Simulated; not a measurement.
# Charge state +3 of Al_i (6-fold void) in AlGaN2 (P3m1)

Wanted: the geometry of Al_i (6-fold void) at charge +3 in AlGaN2 (P3m1), and the states that it brings. We take a cell of 72 host atoms with 1 Al put in.

Calculated with an electronic-structure code; plane-wave PAW DFT, PBEsol; relaxation and single points of a defect supercell at fixed charge in a uniform background.

### Step 1. The structure

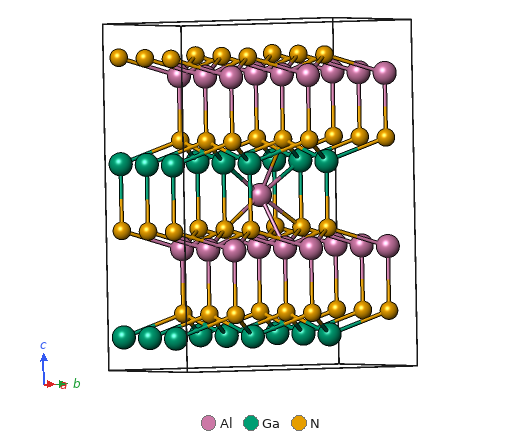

Start, viewed slightly off an axis; aluminium pink, gallium teal, nitrogen orange.

The cell holds 73 atoms: 19 Al, 18 Ga and 36 N. Cell: a = 9.440 Å, b = 9.440 Å, c = 10.193 Å, α = 90.0°, β = 90.0°, γ = 120.0°. It derives from AlGaN2 (space group P3m1). Nearest the centre at fractional (0.209, 0.271, 0.152): Al73 at 0.00 Å, N3 at 1.86 Å, N11 at 1.86 Å, Al37 at 1.86 Å, Ga2 at 1.86 Å, Ga10 at 1.86 Å, N36 at 1.93 Å, N51 at 2.80 Å. The cell carries charge +3.

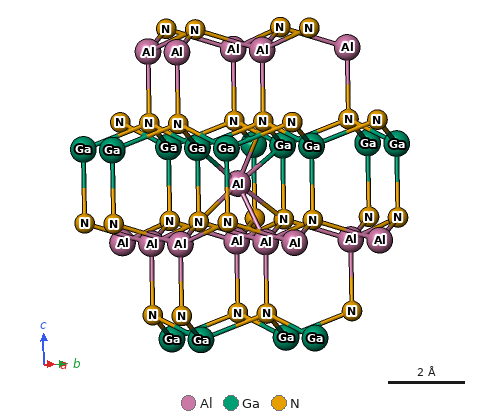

The atoms within 5 Å of the centre.

Coordinates:

```xyz
73
Lattice="9.4401 0.0000 0.0000 -4.7200 8.1753 0.0000 0.0000 0.0000 10.1926" Properties=species:S:1:pos:R:3 pbc="T T T"
Al    0.0000    0.0000    5.0939
Ga    1.5733    0.9084    2.5339
N     1.5733    0.9084    0.5736
N     0.0000    0.0000    3.1959
Al    0.0000    0.0000   10.1902
Ga    1.5733    0.9084    7.6302
N     1.5733    0.9084    5.6700
N     0.0000    0.0000    8.2923
Al   -1.5733    2.7251    5.0939
Ga    0.0000    3.6335    2.5339
N     0.0000    3.6335    0.5736
N    -1.5733    2.7251    3.1959
Al   -1.5733    2.7251   10.1902
Ga    0.0000    3.6335    7.6302
N     0.0000    3.6335    5.6700
N    -1.5733    2.7251    8.2923
Al   -3.1467    5.4502    5.0939
Ga   -1.5733    6.3586    2.5339
N    -1.5733    6.3586    0.5736
N    -3.1467    5.4502    3.1959
Al   -3.1467    5.4502   10.1902
Ga   -1.5733    6.3586    7.6302
N    -1.5733    6.3586    5.6700
N    -3.1467    5.4502    8.2923
Al    3.1467    0.0000    5.0939
Ga    4.7200    0.9084    2.5339
N     4.7200    0.9084    0.5736
N     3.1467    0.0000    3.1959
Al    3.1467    0.0000   10.1902
Ga    4.7200    0.9084    7.6302
N     4.7200    0.9084    5.6700
N     3.1467    0.0000    8.2923
Al    1.5733    2.7251    5.0939
Ga    3.1467    3.6335    2.5339
N     3.1467    3.6335    0.5736
N     1.5733    2.7251    3.1959
Al    1.5733    2.7251   10.1902
Ga    3.1467    3.6335    7.6302
N     3.1467    3.6335    5.6700
N     1.5733    2.7251    8.2923
Al    0.0000    5.4502    5.0939
Ga    1.5733    6.3586    2.5339
N     1.5733    6.3586    0.5736
N     0.0000    5.4502    3.1959
Al    0.0000    5.4502   10.1902
Ga    1.5733    6.3586    7.6302
N     1.5733    6.3586    5.6700
N     0.0000    5.4502    8.2923
Al    6.2934    0.0000    5.0939
Ga    7.8667    0.9084    2.5339
N     7.8667    0.9084    0.5736
N     6.2934    0.0000    3.1959
Al    6.2934    0.0000   10.1902
Ga    7.8667    0.9084    7.6302
N     7.8667    0.9084    5.6700
N     6.2934    0.0000    8.2923
Al    4.7200    2.7251    5.0939
Ga    6.2934    3.6335    2.5339
N     6.2934    3.6335    0.5736
N     4.7200    2.7251    3.1959
Al    4.7200    2.7251   10.1902
Ga    6.2934    3.6335    7.6302
N     6.2934    3.6335    5.6700
N     4.7200    2.7251    8.2923
Al    3.1467    5.4502    5.0939
Ga    4.7200    6.3586    2.5339
N     4.7200    6.3586    0.5736
N     3.1467    5.4502    3.1959
Al    3.1467    5.4502   10.1902
Ga    4.7200    6.3586    7.6302
N     4.7200    6.3586    5.6700
N     3.1467    5.4502    8.2923
Al    0.6945    2.2177    1.5518
```

The host's dielectric constants go in as inputs: (5.11, 5.11, 5.28) for the electrons alone, (9.11, 9.11, 10.27) with the ions, from a response run on this crystal (DFPT, PBEsol) at that run's own cell.

The cell's shortest repeat is 9.4 Å.

### Step 2. Relaxation, PBEsol

Random displacements of about 0.05 Å break the site symmetry at the start, so that the relaxation can reach a distorted minimum if there is one. Forces are taken at one point at (¼, ¼, ¼). The cell holds 3 electrons fewer than the neutral one, with a uniform background that keeps it neutral on the whole.

qp3.relax/input.yaml reads:

```yaml
crystal:
  lattice:
    - [9.44005648, 0.0, 0.0]
    - [-4.72002824, 8.17532872, 0.0]
    - [0.0, 0.0, 10.19263602]
  atoms:
    - { symbol: Al, position: [0.0, 0.0, 0.49976451] }
    - { symbol: Ga, position: [0.22222222, 0.11111111, 0.24860215] }
    - { symbol: "N", position: [0.22222222, 0.11111111, 0.05627952] }
    - { symbol: "N", position: [0.0, 0.0, 0.31355382] }
    - { symbol: Al, position: [0.0, 0.0, 0.99976451] }
    - { symbol: Ga, position: [0.22222222, 0.11111111, 0.74860215] }
    - { symbol: "N", position: [0.22222222, 0.11111111, 0.55627952] }
    - { symbol: "N", position: [0.0, 0.0, 0.81355382] }
    - { symbol: Al, position: [0.0, 0.33333333, 0.49976451] }
    - { symbol: Ga, position: [0.22222222, 0.44444444, 0.24860215] }
    - { symbol: "N", position: [0.22222222, 0.44444444, 0.05627952] }
    - { symbol: "N", position: [0.0, 0.33333333, 0.31355382] }
    - { symbol: Al, position: [0.0, 0.33333333, 0.99976451] }
    - { symbol: Ga, position: [0.22222222, 0.44444444, 0.74860215] }
    - { symbol: "N", position: [0.22222222, 0.44444444, 0.55627952] }
    - { symbol: "N", position: [0.0, 0.33333333, 0.81355382] }
    - { symbol: Al, position: [0.0, 0.66666667, 0.49976451] }
    - { symbol: Ga, position: [0.22222222, 0.77777778, 0.24860215] }
    - { symbol: "N", position: [0.22222222, 0.77777778, 0.05627952] }
    - { symbol: "N", position: [0.0, 0.66666667, 0.31355382] }
    - { symbol: Al, position: [0.0, 0.66666667, 0.99976451] }
    - { symbol: Ga, position: [0.22222222, 0.77777778, 0.74860215] }
    - { symbol: "N", position: [0.22222222, 0.77777778, 0.55627952] }
    - { symbol: "N", position: [0.0, 0.66666667, 0.81355382] }
    - { symbol: Al, position: [0.33333333, 0.0, 0.49976451] }
    - { symbol: Ga, position: [0.55555556, 0.11111111, 0.24860215] }
    - { symbol: "N", position: [0.55555556, 0.11111111, 0.05627952] }
    - { symbol: "N", position: [0.33333333, 0.0, 0.31355382] }
    - { symbol: Al, position: [0.33333333, 0.0, 0.99976451] }
    - { symbol: Ga, position: [0.55555556, 0.11111111, 0.74860215] }
    - { symbol: "N", position: [0.55555556, 0.11111111, 0.55627952] }
    - { symbol: "N", position: [0.33333333, 0.0, 0.81355382] }
    - { symbol: Al, position: [0.33333333, 0.33333333, 0.49976451] }
    - { symbol: Ga, position: [0.55555556, 0.44444444, 0.24860215] }
    - { symbol: "N", position: [0.55555556, 0.44444444, 0.05627952] }
    - { symbol: "N", position: [0.33333333, 0.33333333, 0.31355382] }
    - { symbol: Al, position: [0.33333333, 0.33333333, 0.99976451] }
    - { symbol: Ga, position: [0.55555556, 0.44444444, 0.74860215] }
    - { symbol: "N", position: [0.55555556, 0.44444444, 0.55627952] }
    - { symbol: "N", position: [0.33333333, 0.33333333, 0.81355382] }
    - { symbol: Al, position: [0.33333333, 0.66666667, 0.49976451] }
    - { symbol: Ga, position: [0.55555556, 0.77777778, 0.24860215] }
    - { symbol: "N", position: [0.55555556, 0.77777778, 0.05627952] }
    - { symbol: "N", position: [0.33333333, 0.66666667, 0.31355382] }
    - { symbol: Al, position: [0.33333333, 0.66666667, 0.99976451] }
    - { symbol: Ga, position: [0.55555556, 0.77777778, 0.74860215] }
    - { symbol: "N", position: [0.55555556, 0.77777778, 0.55627952] }
    - { symbol: "N", position: [0.33333333, 0.66666667, 0.81355382] }
    - { symbol: Al, position: [0.66666667, 0.0, 0.49976451] }
    - { symbol: Ga, position: [0.88888889, 0.11111111, 0.24860215] }
    - { symbol: "N", position: [0.88888889, 0.11111111, 0.05627952] }
    - { symbol: "N", position: [0.66666667, 0.0, 0.31355382] }
    - { symbol: Al, position: [0.66666667, 0.0, 0.99976451] }
    - { symbol: Ga, position: [0.88888889, 0.11111111, 0.74860215] }
    - { symbol: "N", position: [0.88888889, 0.11111111, 0.55627952] }
    - { symbol: "N", position: [0.66666667, 0.0, 0.81355382] }
    - { symbol: Al, position: [0.66666667, 0.33333333, 0.49976451] }
    - { symbol: Ga, position: [0.88888889, 0.44444444, 0.24860215] }
    - { symbol: "N", position: [0.88888889, 0.44444444, 0.05627952] }
    - { symbol: "N", position: [0.66666667, 0.33333333, 0.31355382] }
    - { symbol: Al, position: [0.66666667, 0.33333333, 0.99976451] }
    - { symbol: Ga, position: [0.88888889, 0.44444444, 0.74860215] }
    - { symbol: "N", position: [0.88888889, 0.44444444, 0.55627952] }
    - { symbol: "N", position: [0.66666667, 0.33333333, 0.81355382] }
    - { symbol: Al, position: [0.66666667, 0.66666667, 0.49976451] }
    - { symbol: Ga, position: [0.88888889, 0.77777778, 0.24860215] }
    - { symbol: "N", position: [0.88888889, 0.77777778, 0.05627952] }
    - { symbol: "N", position: [0.66666667, 0.66666667, 0.31355382] }
    - { symbol: Al, position: [0.66666667, 0.66666667, 0.99976451] }
    - { symbol: Ga, position: [0.88888889, 0.77777778, 0.74860215] }
    - { symbol: "N", position: [0.88888889, 0.77777778, 0.55627952] }
    - { symbol: "N", position: [0.66666667, 0.66666667, 0.81355382] }
    - { symbol: Al, position: [0.209209, 0.271271, 0.152244] }
  host:
    repeats: [3, 3, 2]
    atoms:
      - { symbol: Al, position: [0.0, 0.0, 0.99952902] }
      - { symbol: Ga, position: [0.66666667, 0.33333333, 0.4972043] }
      - { symbol: "N", position: [0.66666667, 0.33333333, 0.11255905] }
      - { symbol: "N", position: [0.0, 0.0, 0.62710764] }
total_charge: 3
basis:
  ecutwfc: 420
  xc_grid: 2
hamiltonian:
  xc: pbesol
kpoints:
  mp_grid: { grid: [1, 1, 1], shift: [0.25, 0.25, 0.25] }
scf:
  occupations: { method: fixed }
  max_iter: 80
output:
  forces: true
  charged_corrections:
    epsilon: [5.11, 5.11, 5.28]
    static_epsilon: [9.11, 9.11, 10.27]
    defect_position: [0.209209, 0.271271, 0.152244]
relax:
  f_tol: 0.02
  max_steps: 80
  random_displacement: { amplitude: 0.05, seed: 3786 }
checkpoint:
  write: "../qp3.relax.run"
  compress: false
  write_wavefunctions: true
  write_every: 100000
```

Command:

```console
> dft run input.yaml --threads 4 --pin off --max-ram 7536MiB --backend cpu --events-out ev --progress --plain --runs-dir out
```

Numbers of over 12 decimals in the logs are rounded to 6 here.

The log of the run:

```text
[... repeated set-up lines and file paths are left out, and long positions are rounded to six places ...]
Engine: dft, aarch64-unknown-linux-gnu
Pseudopotentials: kind: paw
Pseudopotential: Al, paw, valence charge 3, recommended cutoff 420 eV (normal), Al.paw
Pseudopotential: Ga, paw, valence charge 13, recommended cutoff 420 eV (normal), Ga.paw
Pseudopotential: N, paw, valence charge 5, recommended cutoff 420 eV (normal), N.paw
Functional definition: PBEsol
  exchange = pbesol_x
  correlation = pbesol_c
Crystal: 73 atoms, lattice volume = 786.622 Å³
Basis set: ecut = 420 eV, 15335 PW (Γ), exchange–correlation on 128×128×144 points (8 copies of the dense FFT grid, shifted against one another)
Bands: 307, of which v1, the nominal top of the filled ones, is band 234 counted from 1 (233 counted from 0)
Symmetry: 1 space group operations
k-points: 1
Non-local potential: Al, projectors of the file, l = 0: 2, l = 1: 2, l = 2: 1
Non-local potential: Ga, projectors of the file, l = 0: 2, l = 1: 2, l = 2: 3, l = 3: 1
Non-local potential: N, projectors of the file, l = 0: 2, l = 1: 2, l = 2: 1
PAW form: soft (Blöchl's): semilocal exchange-correlation on the pseudo side does not see the compensation charge
PAW frozen core: Al, regenerated for the run's functional, and the local potential with it (the file was generated under x = pbe(κ = 0.804, μ = 0.219515), c = pbe(β = 0.066725))
PAW frozen core: Ga, regenerated for the run's functional, and the local potential with it (the file was generated under x = pbe(κ = 0.804, μ = 0.219515), c = pbe(β = 0.066725))
PAW frozen core: N, regenerated for the run's functional, and the local potential with it (the file was generated under x = pbe(κ = 0.804, μ = 0.219515), c = pbe(β = 0.066725))
PAW one-centre angular grid: Al, 110 points (default); XC on 64 Gauss nodes
PAW one-centre angular grid: Ga, 590 points (default); XC on 64 Gauss nodes
PAW one-centre angular grid: N, 110 points (default); XC on 64 Gauss nodes
Initial density: superposition of atomic densities (neutral atoms scaled as one to the charged cell's electrons: chi_scale 0, normalization atom), corrected by the library's trained network
Initial wavefunctions: pseudopotential atomic-orbital guess
Functional: x = pbesol(κ = 0.804, μ = 0.123457), c = pbesol(β = 0.046)
SCF iter   1: F=—  HF=-91061.239663 eV  |F-HF|=—  |Δ(HF+E_count)|=         —  Δρ=2.21e-2  dr2=6.15e0  ethr=1.77e-3  ⟨swp⟩=5.0  Hψ=1018  notcnv=0  defer=71
preconditioner: auto → Resta (q_TF=auto, 2.502 Å⁻¹)  ε∞=4.2  [insulator: Δε(μ)=2.541 eV  Ē_g=15.979 eV  n_scr=212 (ndim 8)  ℏωp=28.6 eV  f_vac=0.000  ε∞_Penn≈4.2]
SCF iter   2: F=—  HF=-91059.497677 eV  |F-HF|=—  |Δ(HF+E_count)|=    1.74e0  Δρ=7.38e-3  dr2=1.01e0  ethr=1.31e-3  ⟨swp⟩=4.0  Hψ=553  notcnv=0  defer=71
SCF iter   3: F=—  HF=-91059.121503 eV  |F-HF|=—  |Δ(HF+E_count)|=   3.76e-1  Δρ=3.86e-3  dr2=1.73e-1  ethr=2.15e-4  ⟨swp⟩=3.0  Hψ=476  notcnv=0  defer=71
SCF iter   4: F=—  HF=-91059.062909 eV  |F-HF|=—  |Δ(HF+E_count)|=   5.86e-2  Δρ=1.50e-3  dr2=2.01e-2  ethr=3.69e-5  ⟨swp⟩=3.0  Hψ=550  notcnv=0  defer=71
SCF iter   5: F=—  HF=-91059.062225 eV  |F-HF|=—  |Δ(HF+E_count)|=   6.85e-4  Δρ=6.41e-4  dr2=3.03e-3  ethr=4.30e-6  ⟨swp⟩=3.0  Hψ=475  notcnv=0  defer=71
SCF iter   6: F=—  HF=-91059.060844 eV  |F-HF|=—  |Δ(HF+E_count)|=   1.38e-3  Δρ=2.20e-4  dr2=4.85e-4  ethr=6.47e-7  ⟨swp⟩=2.0  Hψ=474  notcnv=0  defer=71
SCF iter   7: F=—  HF=-91059.060742 eV  |F-HF|=—  |Δ(HF+E_count)|=   1.03e-4  Δρ=6.63e-5  dr2=4.48e-5  ethr=1.04e-7  ⟨swp⟩=2.0  Hψ=472  notcnv=0  defer=71
SCF iter   8: F=—  HF=-91059.060746 eV  |F-HF|=—  |Δ(HF+E_count)|=   4.36e-6  Δρ=4.57e-5  dr2=1.76e-5  ethr=2.14e-9  ⟨swp⟩=4.0  Hψ=1012  notcnv=0
SCF iter   9: F=-91059.060743 eV  HF=-91059.060743 eV  |F-HF|=9.08e-7  |Δ(HF+E_count)|=   2.63e-6  Δρ=1.20e-5  dr2=1.20e-6  ethr=2.14e-9  ⟨swp⟩=4.0  Hψ=910  notcnv=0
SCF 1 converged in 9 iterations: F = -91059.060743 eV  dr2 = 1.20e-6
  greatest PAW one-centre occupation: 0.996 electrons in one spin orbital (limit 2), on the Ga atom at site 1 (counted from 0), in its partial waves of l = 2
relax step   1: F+E_penalty+E_count = -91059.06074259 eV  Δ(F+E_penalty+E_count) = +0.000e0 eV  max|allowed force component| = 1.331e1 eV/Å  Δτ_max = 0.0000 Å  (9 SCF iters, dr2 threshold 1.00e-5 eV, accepted)
[... the SCF cycles and remarks between the steps are left out from here to the last step ...]
relax step   2: F+E_penalty+E_count = -91067.00019434 eV  Δ(F+E_penalty+E_count) = -7.939e0 eV  max|allowed force component| = 5.282e0 eV/Å  Δτ_max = 0.1964 Å  (7 SCF iters, dr2 threshold 1.00e-4 eV, accepted)
relax step   3: F+E_penalty+E_count = -91070.34802790 eV  Δ(F+E_penalty+E_count) = -3.348e0 eV  max|allowed force component| = 1.978e0 eV/Å  Δτ_max = 0.1970 Å  (7 SCF iters, dr2 threshold 1.00e-4 eV, accepted)
relax step   4: F+E_penalty+E_count = -91070.85750240 eV  Δ(F+E_penalty+E_count) = -5.095e-1 eV  max|allowed force component| = 9.880e-1 eV/Å  Δτ_max = 0.2000 Å  (5 SCF iters, dr2 threshold 1.00e-4 eV, accepted)
relax step   5: F+E_penalty+E_count = -91071.05929357 eV  Δ(F+E_penalty+E_count) = -2.018e-1 eV  max|allowed force component| = 1.724e-1 eV/Å  Δτ_max = 0.2000 Å  (5 SCF iters, dr2 threshold 1.00e-4 eV, accepted)
relax step   6: F+E_penalty+E_count = -91071.07721748 eV  Δ(F+E_penalty+E_count) = -1.792e-2 eV  max|allowed force component| = 3.934e-2 eV/Å  Δτ_max = 0.0636 Å  (6 SCF iters, dr2 threshold 1.86e-6 eV, accepted)
relax step   7: F+E_penalty+E_count = -91071.06984554 eV  Δ(F+E_penalty+E_count) = +7.372e-3 eV  max|allowed force component| = 1.951e-1 eV/Å  Δτ_max = 0.0237 Å  (7 SCF iters, rejected (line search))
relax step   8: F+E_penalty+E_count = -91071.07753025 eV  Δ(F+E_penalty+E_count) = -3.128e-4 eV  max|allowed force component| = 2.515e-2 eV/Å  Δτ_max = 0.0038 Å  (7 SCF iters, accepted)
SCF iter   1: F=—  HF=-91071.077817 eV  |F-HF|=—  |Δ(HF+E_count)|=         —  Δρ=2.03e-4  dr2=2.54e-4  ethr=3.58e-7  ⟨swp⟩=4.0  Hψ=615  notcnv=0  defer=71
SCF iter   2: F=—  HF=-91071.077747 eV  |F-HF|=—  |Δ(HF+E_count)|=   7.01e-5  Δρ=9.58e-5  dr2=5.50e-5  ethr=5.42e-8  ⟨swp⟩=2.0  Hψ=517  notcnv=0  defer=69
SCF iter   3: F=—  HF=-91071.077771 eV  |F-HF|=—  |Δ(HF+E_count)|=   2.40e-5  Δρ=3.03e-5  dr2=6.94e-6  ethr=1.17e-8  ⟨swp⟩=2.0  Hψ=446  notcnv=0  defer=69
SCF iter   4: F=—  HF=-91071.077770 eV  |F-HF|=—  |Δ(HF+E_count)|=   1.38e-6  Δρ=7.83e-6  dr2=4.49e-7  ethr=1.48e-9  ⟨swp⟩=2.0  Hψ=465  notcnv=0  defer=69
SCF iter   5: F=-91071.077770 eV  HF=-91071.077770 eV  |F-HF|=1.17e-7  |Δ(HF+E_count)|=   6.33e-9  Δρ=3.56e-6  dr2=9.61e-8  ethr=2.14e-11  ⟨swp⟩=4.0  Hψ=961  notcnv=0
SCF 9 converged in 5 iterations: F = -91071.077770 eV  dr2 = 9.61e-8
relax step   9: F+E_penalty+E_count = -91071.07776968 eV  Δ(F+E_penalty+E_count) = -2.394e-4 eV  max|allowed force component| = 9.153e-3 eV/Å  Δτ_max = 0.0016 Å  (5 SCF iters, accepted)
NSCF: frozen V_eff on 1 k-points
the band table was solved once a step of the walk had ended and its energy, with any forces and stress, was formed, with the checks that follow a solve (1416 applications of the Hamiltonian). They found nothing against the state; [...]
SCF converged after 5 iterations
Free energy (F): -91071.077770 eV
Harris-Foulkes:  -91071.077770 eV  (|F-HF|=1.17e-7)
Internal energy: -91071.077770 eV  (E = F + TS)
E sigma→0 (E₀):  -91071.077770 eV
Fermi energy:    8.404423 eV
--- Per-component energies (eV) ---
  E_band       = 52.994037
  E_kinetic    = 7286.941411
  E_local      = -46065.933364  (includes V_loc(G=0)·N_el)
  E_nonlocal   = 9562.736484
  E_hartree    = 20947.590559
  E_xc         = -4127.746691
  E_vxc        = -4344.022836  (∫ρ·V_xc dr)
  E_paw        = -48214.817902  (= ΣΔE_a)
  E_vpaw       = -8281.920457  (= ΣTr[D̂ρ^β])
  E_aug_tail   = 0.002010  (compensation charges beyond the density's cutoff)
  E_ewald      = -30476.759078
  E_core_change = 16.908800  (= ΣΔE_core)
  E_smearing   = -0.000000  (= −TS)
  E_closure    = 0.000000  (closes the sum)
  E_deformation_potential = 53.799521  (in the stress; not in F)
  Σ components = -91071.077770   (vs F -91071.077770, Δ=0.00e0)
--- Forces (eV/Å), atoms counted from 1 ---
  atom   1  Al    -0.00161989    -0.00177884    -0.00540115
  atom   2  Ga    -0.00045377    -0.00077755    -0.00157694
  atom   3  N      0.00555768     0.00016139    -0.00206913
  [... 1 atom left out ...]
  atom   5  Al    -0.00147251    -0.00059073     0.00644917
  [... 4 atoms left out ...]
  atom  10  Ga    -0.00176627     0.00316084    -0.00061825
  atom  11  N      0.00397318    -0.00313163    -0.00339388
  [... 1 atom left out ...]
  atom  13  Al    -0.00215432     0.00084866     0.00623874
  [... 22 atoms left out ...]
  atom  36  N      0.00051449     0.00081705     0.00122182
  atom  37  Al    -0.00555655    -0.00051624     0.00341276
  [... 13 atoms left out ...]
  atom  51  N      0.00258384     0.00023397    -0.00289143
  [... 21 atoms left out ...]
  atom  73  Al    -0.00256855    -0.00042338    -0.00513871
  max |Σ_I F_I| component: 7.19e-5 eV/Å
--- Charged-cell corrections in eV (Makov–Payne, q = +3.000 e, ε = [9.110, 9.110, 10.270]) ---
  F (periodic)     = -91071.077770  (uncorrected; the corrections below are reported, never added to it)
  E_corr1          = +2.112095  (monopole, q²α_M/2ε̄L, of the cell on which ε is isotropic)
  F Makov-Payne    = -91068.965675  (F + E_corr1; no measured alignment; for a localised charge, not one spread in a band: unchecked)
  no potential alignment in this run, which stands beside a crystal: run the host's input off dft write-host-input, and read the two finished runs by dft place-levels (neither reads a slab, a wire or a sheet, whose cell leaves a vacuum)
--- Band table (eV) ---
  k-point 0: bands = ["-7.3210", "-7.0400", "-6.8313", "-6.7104", [... 299 left out ...] "17.7901", "17.8302", "17.9021", "17.9799"]
--- Relaxed structure (9 steps of the walk, 8 accepted, 0 SCFs on fresh bases) ---
  F+E_penalty+E_count = -91071.07776968 eV   max|allowed force component| = 9.153e-3 eV/Å
  atoms:
    - { symbol: Al, position: [0.001383, -0.000403, 0.500662] }
    - { symbol: Ga, position: [0.235783, 0.099594, 0.270691] }
    - { symbol: N, position: [0.217656, 0.117621, 0.061378] }
    [... 1 atom left out ...]
    - { symbol: Al, position: [-0.006334, -0.015820, 0.986103] }
    [... 4 atoms left out ...]
    - { symbol: Ga, position: [0.235348, 0.468619, 0.270192] }
    - { symbol: N, position: [0.217373, 0.431111, 0.061553] }
    [... 1 atom left out ...]
    - { symbol: Al, position: [-0.005981, 0.341237, 0.986410] }
    [... 22 atoms left out ...]
    - { symbol: N, position: [0.328547, 0.330634, 0.307505] }
    - { symbol: Al, position: [0.351097, 0.341606, 0.986127] }
    [... 13 atoms left out ...]
    - { symbol: N, position: [0.904136, 0.117842, 0.061508] }
    [... 21 atoms left out ...]
    - { symbol: Al, position: [0.113240, 0.221940, 0.145763] }
```

It took 86 s on 4 threads of Arm Neoverse V2, shared host; peak memory 1.6 GiB; 5.4 min of CPU time.

(Continued in part 2 of 2.)

[Logs are printed without paths, hosts, clocks, repeated set-up lines and the standing remarks that a program may print on its own settings, such as how far it seeks lower states.]

[Hosts, paths, dates, database ids (printed as entryN), source tags and the programs' standing remarks are cut or masked in the printed files.]

[A defect's name tells the site on which it was built; relaxed atoms can leave that site.]

[For some hosts the program warned that the k-mesh of the response run may be too coarse for force constants and the static dielectric constant; such warnings are not shown here.]
